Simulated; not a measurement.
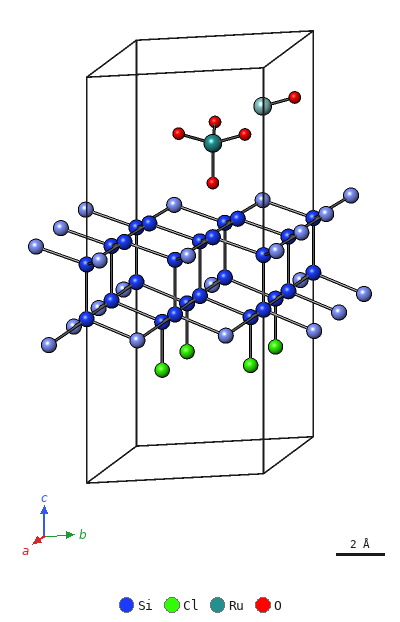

Figure 1. The starting structure (ball-and-stick view of the cell of the calculation, with the vacuum cut short, seen slightly off an axis; neighbours outside the cell are drawn fainter).

RuSi$_{16}$Cl$_{4}$O$_{4}$: geometry relaxation (part 1 of 3)

RuSi$_{16}$Cl$_{4}$O$_{4}$ (slab, 25 atoms in the cell), computed with DFT PBE+D3(BJ), scalar-relativistic, plane waves, PAW, no spin polarisation.

The structure derives from an entry of the Crystallography Open Database. The input holds or restrains some coordinates. It belongs to a series of runs on one base structure; here: 1 RuO4 a cell, donor, over a top Si site.

## Output
```
Warning: the atoms were moved onto the symmetric positions of the space group found under crystal.symmetry.tolerance 1.0e-5 (fractional; no operation is sought that the atoms, as they stand in a round, miss by more than twice it, and no atom is moved by as much as it), and the run uses the moved positions. Before a round's move an operation carried an atom to 5.03e-5 Å from where it should land, the largest such distance. Atom 21 (counting from 0) moved farthest, by 2.90e-5 Å; the longest move in fractions of the cell, of whichever atom, is 0.50 of the tolerance, in 1 round. To run the atoms as typed, lower crystal.symmetry.tolerance until the operations that they miss are no longer found, or set crystal.symmetry.detect: false (a key that needs symmetry detection or time reversal refuses this as the deck is read). The positions used, in the order of the run's atom list: position: [0.6666666666666666, 0.33333333333333337, 0.3835399647]; position: [0.6666666666666666, 0.8333333333333333, 0.3835399647]; position: [0.16666666666666666, 0.33333333333333337, 0.3835399647]; position: [0.16666666666666669, 0.8333333333333334, 0.3835399647]; position: [0.49999999999999994, 0.5, 0.4133311376]; position: [0.49999999999999994, -3.700743415767232e-18, 0.4133311376]; position: [-2.442490654188269e-17, 0.5, 0.4133311376]; position: [-2.442490654188269e-17, -3.700743415767232e-18, 0.4133311376]; position: [-2.442490654188269e-17, 0.5, 0.5027895001]; position: [-2.442490654188269e-17, -3.700743415767232e-18, 0.5027895001]; position: [0.49999999999999994, 0.5, 0.5027895001]; position: [0.49999999999999994, -3.700743415767232e-18, 0.5027895001]; position: [0.8333333333333334, 0.6666666666666666, 0.5271025653]; position: [0.8333333333333334, 0.16666666666666669, 0.5271025653]; position: [0.33333333333333326, 0.6666666666666666, 0.5271025653]; position: [0.3333333333333333, 0.16666666666666669, 0.5271025653]; position: [0.6666666666666666, 0.33333333333333337, 0.3045690242]; position: [0.6666666666666666, 0.8333333333333333, 0.3045690242]; position: [0.16666666666666666, 0.33333333333333337, 0.3045690242]; position: [0.16666666666666669, 0.8333333333333334, 0.3045690242]; position: [0.8333333333333334, 0.6666666666666666, 0.680906869]; position: [1.0119391427666664, 0.8984073917333333, 0.7026069811]; position: [0.8864682489666666, 0.4880608572333334, 0.7026069811]; position: [0.8333333333333334, 0.6666666666666666, 0.6158065325]; position: [0.6015926082666667, 0.6135317510333334, 0.7026069811]; The lattice was moved too: crystal.lattice keeps the space group found at crystal.symmetry.tolerance 1.0e-5 only nearly: the operation that it misses by the most changes a squared length by the fraction 1.64e-11. The run uses the lattice that is a stretch of the typed one, with no rotation, onto the one that keeps every operation to a double's rounding (on a very oblique basis the stretch itself rounds by more); the deck's lattice vector that moved farthest moved by 3.63e-11 Å. To run the lattice as typed, set crystal.symmetry.detect: false, as for the atoms. crystal.lattice made exact, in Å and degrees: [[7.6671877233219545, 2.886749358439287e-11, 0.0], [-3.8335938616859773, 6.639979343966552, 0.0], [0.0, 0.0, 26.2671453509]]. Pasted over the deck's crystal.lattice, beside positions in fractional coordinates, it runs the same cell (given as lengths and angles, that cell in the form's own orientation, a rigid turn of the misfit's size from the one run here, for which a checkpoint.post_process_only pass over this run's state can be refused: where this run relaxes nothing, give such a pass this deck's own crystal.lattice, as typed; behind a relaxation, as crystal.lattice, the state's own cell, identity.cell in its checkpoint.json), and a matrix so pasted ends this notice, except on a very skew basis of the lattice, where the rounding of the pasted numbers themselves can read as a misfit: the cell is then moved again, and that move is told again. The lattice as run is in this notice's lattice.as_run_ang field (Run.prep()["deck_notices"] in Python, the deck_notice line of an events file, deck_notices of dft run --dry-run=json, or deck_notices in record.json in the deck's checkpoint.write directory).
Engine: dft, x86_64-unknown-linux-gnu
Pseudopotentials: kind: paw
Pseudopotential: Si, paw, valence charge 4, recommended cutoff 420 eV (normal), Si.paw
Pseudopotential: Cl, paw, valence charge 7, recommended cutoff 420 eV (normal), Cl.paw
Pseudopotential: Ru, paw, valence charge 16, recommended cutoff 420 eV (normal), Ru.paw
Pseudopotential: O, paw, valence charge 6, recommended cutoff 420 eV (normal), O.paw
Functional definition: PBE
  parameter kappa = 0.804
  parameter beta = 0.06672455060314922
  exchange = pbe_x(kappa = kappa, mu = beta*pi^2/3)
  correlation = pbe_c(beta = beta)
Crystal: 25 atoms, lattice volume = 1337.260 Å³
Basis set: ecut = 420 eV, 26109 PW (Γ), exchange–correlation on 108×108×360 points (8 copies of the dense FFT grid, shifted against one another)
Bands: 91, of which v1, the nominal top of the filled ones, is band 66 counted from 1 (65 counted from 0)
Symmetry: 3 space group operations
Space group: P3 (ITA 143), of the structure as read, at distance tolerance 1.1e-4 Å
k-points: 3 of 9 (time reversal used)
Non-local potential: Si, projectors of the file, l = 0: 2, l = 1: 2, l = 2: 2
Non-local potential: Cl, projectors of the file, l = 0: 2, l = 1: 2, l = 2: 2
Non-local potential: Ru, projectors of the file, l = 0: 3, l = 1: 2, l = 2: 2, l = 3: 1
Non-local potential: O, projectors of the file, l = 0: 2, l = 1: 2, l = 2: 1
PAW form: soft (Blöchl's): semilocal exchange-correlation on the pseudo side does not see the compensation charge
PAW one-centre angular grid: Si, 110 points (default); XC on 64 Gauss nodes
PAW one-centre angular grid: Cl, 110 points (default); XC on 64 Gauss nodes
PAW one-centre angular grid: Ru, 590 points (default); XC on 64 Gauss nodes
PAW one-centre angular grid: O, 110 points (default); XC on 64 Gauss nodes
Initial density: superposition of atomic densities (neutral atoms: chi_scale 0, normalization atom), corrected by the library's trained network
Initial wavefunctions: pseudopotential atomic-orbital guess
Functional: x = pbe(κ = 0.804, μ = 0.2195149727645171), c = pbe(β = 0.06672455060314922)
SCF iter   1: F=—  HF=-22638.458189 eV  |F-HF|=—  |Δ(HF+E_count)|=         —  Δρ=6.86e-3  dr2=1.84e0  ethr=1.77e-3  p=-0.208 e·Å  D=-2.81e-2 V/Å  ΔV_dip=0.74 eV  dr2_dipole=3.45e-1  V_vac-E_F(+/−)=5.88/5.14 eV  ⟨swp⟩=7.7  Hψ=1415  notcnv=0  defer=30
efield: sawtooth ramp at fractional position 0.9836 (placed from the atoms, in the widest stretch of the axis that holds none; the zero of the levels goes with the place), width 0.0400; the density the first Hamiltonian is built on has a dipole p = -0.208 e·Å; the dipole correction subtracts the counter field D = -2.81e-2 V/Å, which shifts the + side's vacuum level by +0.74 eV against the − side's; the planar-averaged density in the ramp window peaks in size at 1.7e-5 e/Å³
preconditioner: auto → LDOS  [insulator: Δε(μ)=0.064 eV  Ē_g=8.178 eV  σ=0.050 eV  W_gap=0.60  n_scr=134 (ndim 8)  ℏωp=10.9 eV  f_vac=0.568  D(μ)=23.31/eV (n_scr^D=122)  ε∞_Penn≈2.8  β→1.0]
SCF iter   2: F=—  HF=-22638.750989 eV  |F-HF|=—  |Δ(HF+E_count)|=   2.93e-1  Δρ=2.73e-2  dr2=4.64e1  ethr=1.40e-3  p=-0.157 e·Å  D=-2.13e-2 V/Å  ΔV_dip=0.56 eV  dr2_dipole=9.58e0  V_vac-E_F(+/−)=5.99/5.44 eV  ⟨swp⟩=2.7  Hψ=479  notcnv=0  defer=44  recentre
SCF iter   3: F=—  HF=-22638.398979 eV  |F-HF|=—  |Δ(HF+E_count)|=   3.52e-1  Δρ=5.42e-3  dr2=1.35e0  ethr=1.40e-3  p=-0.176 e·Å  D=-2.38e-2 V/Å  ΔV_dip=0.63 eV  dr2_dipole=2.81e-1  V_vac-E_F(+/−)=5.89/5.26 eV  ⟨swp⟩=2.3  Hψ=452  notcnv=0  defer=43
SCF iter   4: F=—  HF=-22638.347811 eV  |F-HF|=—  |Δ(HF+E_count)|=   5.12e-2  Δρ=3.24e-3  dr2=7.10e-1  ethr=1.02e-3  p=-0.150 e·Å  D=-2.02e-2 V/Å  ΔV_dip=0.53 eV  dr2_dipole=1.88e-1  V_vac-E_F(+/−)=5.91/5.38 eV  ⟨swp⟩=2.0  Hψ=287  notcnv=0  defer=43
SCF iter   5: F=—  HF=-22638.340194 eV  |F-HF|=—  |Δ(HF+E_count)|=   7.62e-3  Δρ=2.65e-3  dr2=5.22e-1  ethr=5.38e-4  p=-0.148 e·Å  D=-2.00e-2 V/Å  ΔV_dip=0.52 eV  dr2_dipole=1.47e-1  V_vac-E_F(+/−)=5.91/5.39 eV  ⟨swp⟩=1.7  Hψ=223  notcnv=0  defer=47
SCF iter   6: F=—  HF=-22638.335579 eV  |F-HF|=—  |Δ(HF+E_count)|=   4.61e-3  Δρ=2.07e-3  dr2=3.33e-1  ethr=3.96e-4  p=-0.147 e·Å  D=-1.99e-2 V/Å  ΔV_dip=0.52 eV  dr2_dipole=1.03e-1  V_vac-E_F(+/−)=5.90/5.38 eV  ⟨swp⟩=1.0  Hψ=221  notcnv=0  defer=52
SCF iter   7: F=—  HF=-22638.330540 eV  |F-HF|=—  |Δ(HF+E_count)|=   5.04e-3  Δρ=2.95e-4  dr2=4.98e-3  ethr=2.52e-4  p=-0.134 e·Å  D=-1.82e-2 V/Å  ΔV_dip=0.48 eV  dr2_dipole=4.49e-4  V_vac-E_F(+/−)=5.87/5.39 eV  ⟨swp⟩=1.0  Hψ=221  notcnv=0  defer=52
SCF iter   8: F=—  HF=-22638.330318 eV  |F-HF|=—  |Δ(HF+E_count)|=   2.22e-4  Δρ=4.55e-4  dr2=1.22e-2  ethr=3.78e-6  p=-0.128 e·Å  D=-1.73e-2 V/Å  ΔV_dip=0.45 eV  dr2_dipole=1.03e-3  V_vac-E_F(+/−)=5.86/5.40 eV  ⟨swp⟩=2.0  Hψ=396  notcnv=0  defer=51
SCF iter   9: F=—  HF=-22638.330188 eV  |F-HF|=—  |Δ(HF+E_count)|=   1.30e-4  Δρ=1.52e-4  dr2=1.40e-3  ethr=3.78e-6  p=-0.125 e·Å  D=-1.70e-2 V/Å  ΔV_dip=0.45 eV  dr2_dipole=3.85e-6  V_vac-E_F(+/−)=5.86/5.41 eV  ⟨swp⟩=1.0  Hψ=222  notcnv=0  defer=51
SCF iter  10: F=—  HF=-22638.330169 eV  |F-HF|=—  |Δ(HF+E_count)|=   1.88e-5  Δρ=1.03e-4  dr2=5.94e-4  ethr=1.06e-6  p=-0.125 e·Å  D=-1.69e-2 V/Å  ΔV_dip=0.44 eV  dr2_dipole=1.60e-7  V_vac-E_F(+/−)=5.86/5.41 eV  ⟨swp⟩=1.0  Hψ=222  notcnv=0  defer=51
SCF iter  11: F=—  HF=-22638.330148 eV  |F-HF|=—  |Δ(HF+E_count)|=   2.14e-5  Δρ=6.54e-5  dr2=3.80e-4  ethr=4.50e-7  p=-0.124 e·Å  D=-1.68e-2 V/Å  ΔV_dip=0.44 eV  dr2_dipole=1.28e-4  V_vac-E_F(+/−)=5.86/5.42 eV  ⟨swp⟩=1.7  Hψ=228  notcnv=0  defer=51
SCF iter  12: F=—  HF=-22638.330139 eV  |F-HF|=—  |Δ(HF+E_count)|=   8.34e-6  Δρ=4.52e-5  dr2=1.43e-4  ethr=2.88e-7  p=-0.124 e·Å  D=-1.67e-2 V/Å  ΔV_dip=0.44 eV  dr2_dipole=4.62e-5  V_vac-E_F(+/−)=5.86/5.42 eV  ⟨swp⟩=1.3  Hψ=262  notcnv=0  defer=51
SCF iter  13: F=—  HF=-22638.330132 eV  |F-HF|=—  |Δ(HF+E_count)|=   7.18e-6  Δρ=3.43e-5  dr2=8.59e-5  ethr=1.08e-7  p=-0.123 e·Å  D=-1.67e-2 V/Å  ΔV_dip=0.44 eV  dr2_dipole=2.47e-5  V_vac-E_F(+/−)=5.86/5.42 eV  ⟨swp⟩=2.0  Hψ=237  notcnv=0  defer=51
SCF iter  14: F=-22638.330134 eV  HF=-22638.330134 eV  |F-HF|=1.79e-7  |Δ(HF+E_count)|=   2.22e-6  Δρ=9.43e-6  dr2=2.71e-6  ethr=3.03e-8  p=-0.123 e·Å  D=-1.66e-2 V/Å  ΔV_dip=0.44 eV  dr2_dipole=2.21e-7  V_vac-E_F(+/−)=5.86/5.42 eV  ⟨swp⟩=21.3  Hψ=3066  notcnv=0
WARN: dispersion: an atom stands within reach of a switch of its C6 between two reference coordination numbers of its element: through that C6 alone, e_disp changes by 0.025 eV or more while the distances to its neighbours run over a stretch of 0.05 Å that contains this geometry (sites counted from 0 in the run's list of atoms or, in a supercell that it derives, in that cell's: here a list of 25) — site 12 (Si): coordination number 3.375 (about 3.24 to 3.51 with every neighbour 0.05 Å farther or nearer), switch near 3.404 between the references 2.941 (weight 0.55) and 3.868 (weight 0.45), e_disp changing by some 0.03 eV. This is how the published method behaves, and the energy and the forces stay consistent. Where you compare this geometry's total energy with another's, compare their components.e_disp too, and, where the geometries are yours to choose, keep both on one side of the switch, which a site's coordination number tells: a relaxation that ends in reach of it can search the other side under relax.adjacent_minimum: search, except where no move that the cell, the constraints and the symmetry allow carries the atom there
SCF 1 converged in 14 iterations: F = -22638.330134 eV  dr2 = 2.71e-6
  greatest PAW one-centre occupation: 0.997 electrons in one spin orbital (limit 2), on the Ru atom at site 20 (counted from 0), in its partial waves of l = 0
relax step   1: F+E_penalty+E_count = -22638.33013407 eV  Δ(F+E_penalty+E_count) = +0.000e0 eV  max|allowed force component| = 2.837e0 eV/Å  Δτ_max = 0.0000 Å  (14 SCF iters, dr2 threshold 4.00e-5 eV, accepted)
Initial density: handed on by an earlier stage of this run
Initial wavefunctions: those handed on with the density
iter 1 solved again at ethr=6.04e-4 eV; its pass at ethr=3.10e-3 eV (dr2=7.98e-1 eV) is discarded
```

Time and hardware: the PBE+D3(BJ) relaxation behind this (25 atoms in its input) took 3.1 min (wall time) on 4 threads of Intel Xeon Platinum 8488C (Sapphire Rapids), with a peak memory of 2.1 GiB. The host was shared, so the time is rough. The program was a development build.
